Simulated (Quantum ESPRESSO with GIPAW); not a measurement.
# Strain and the 15N shielding in Si3N4

GIPAW runs (PBEsol, plane-wave PAW from pslibrary 1.0.0 recipes, cutoffs 55 and 340 Ry, one 4×4×10 mesh for all shielding runs; Quantum ESPRESSO with GIPAW, a patched development version; no spin-orbit coupling, no macroscopic shape term) on Si3N4, space group P6_3/m before straining. The cell below is strained in the basal plane, with the c axis held, and the atoms are relaxed in pw.x at each strain, zero included.

```
Si N
1.0
     7.59500    0.00000    0.00000
    -3.79750    6.57746    0.00000
     0.00000    0.00000    2.90230
Si N
6 8
Direct
  0.17322 0.40637 0.82561
  0.40637 0.23315 0.32561
  0.23315 0.82678 0.82561
  0.82678 0.59363 0.32561
  0.59363 0.76685 0.82561
  0.76685 0.17322 0.32561
  0.66667 0.33333 0.32570
  0.33333 0.66667 0.82570
  0.32982 0.30085 0.82562
  0.30085 0.97103 0.32562
  0.97103 0.67018 0.82562
  0.67018 0.69915 0.32562
  0.69915 0.02897 0.82562
  0.02897 0.32982 0.32562
```

The cell is an entry of the Crystallography Open Database; it need not be the form that is stable at ambient conditions.

The bonds are those of N(1) (atom 7; bound to Si3). One row is withheld.

```csv
strain (%),mean bond (Å),σ_iso Si (ppm),σ_iso N(1) (ppm),σ_iso N(2) (ppm),span N(1) (ppm)
-2,1.7005,376.92,121.35,135.95,34.1
-1.5,1.7071,?,?,?,?
-1,1.7138,375.62,117.56,134.77,36.9
0,1.7271,374.36,113.13,133.23,40.0
+0.5,1.7343,373.78,110.47,132.32,41.5
+1,1.7407,373.11,108.04,131.32,43.4
+2,1.7550,371.86,102.16,129.03,47.1
```

**Task.** Fit σ_iso of N(1) against strain, judge whether a straight line is enough, and predict the withheld row at -1.5 %.

1. With n = 6: Σx = 0.500, Σy = 672.71, Σx² = 10.2500, Σxy = 7.335.

2. Slope b = (nΣxy − ΣxΣy)/(nΣx² − (Σx)²) = -4.77 ppm per %, intercept a = (Σy − bΣx)/n = 112.52 ppm.

3. Residuals (run less line), in the order of the table: -0.71, +0.27, +0.61, +0.34, +0.30, -0.81 ppm. They bend in one sense; the largest is 4.2 % of the range of σ, so a quadratic term is needed: σ = 113.08 − 4.797 x − 0.329 x², with residuals of 0.13 ppm or less.

4. At -1.5 % (inside the fitted range) the line gives 119.68 ppm and the parabola 119.53 ppm.

5. The run gives:

```csv
strain (%),mean bond (Å),σ_iso Si (ppm),σ_iso N(1) (ppm),σ_iso N(2) (ppm),span N(1) (ppm)
-1.5,1.7071,376.26,119.53,135.41,35.5
```

Prediction less run: the line misses by +0.15 ppm, the parabola hits it to the digits shown. By the parabola, a strain of +1 % changes σ of N(1) by -5.13 ppm and one of −1 % by +4.47 ppm; the mean slope is -4.77 ppm per %, or 3.5 ppm for 0.01 Å of mean bond length. The shift moves the opposite way, scaled by the slope of a reference line. Over the table σ of Si goes from 376.92 to 371.86 ppm. Over the table σ of N(2) goes from 135.95 to 129.03 ppm. Zero strain is the database's lattice with relaxed atoms, not this functional's rest cell, and neither cutoff nor mesh was tested for the slopes. The omitted shape term, common to all sites, changes with strain too. This build of gipaw.x prints that it is not audited and that its numbers are no references by themselves. The relaxations ran on cheaper settings and stop at small residual forces, which adds noise that small residuals can't be told from.

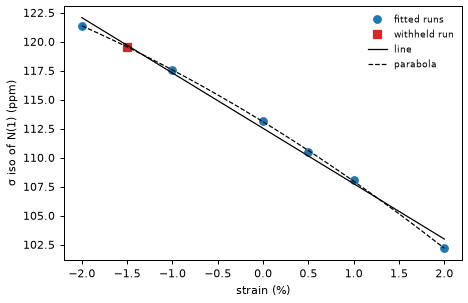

σ_iso of N(1) against strain.

Wall times in the study that this comes from, which may hold more runs than are used here (PBEsol, Si3N4, 14 atoms, k-mesh 4×4×10, cutoff 55 Ry), all on 4 MPI ranks of Intel Xeon 6975P-C (Granite Rapids), shared host:

| program | run | runs | wall time |
| --- | --- | --- | --- |
| Quantum ESPRESSO's pw.x | SCF | 7 | 43 to 68 s each |
| Quantum ESPRESSO's gipaw.x | NMR shieldings | 7 | 7.1 to 11 min each |

Each time is that of one step. Some steps read the files of earlier runs, which need not all be listed here.

[Banner, clock, file and message-heading lines were taken out of the pw.x and gipaw.x logs.]

[Logs are printed without paths, hosts, clocks, repeated set-up lines and the standing remarks that a program may print on its own settings, such as how far it seeks lower states.]

[Hosts, paths, dates, database ids (printed as entryN), source tags and the programs' standing remarks are cut or masked in the printed files.]

[This study's Quantum ESPRESSO runs used a patched development version (8.0dev).]
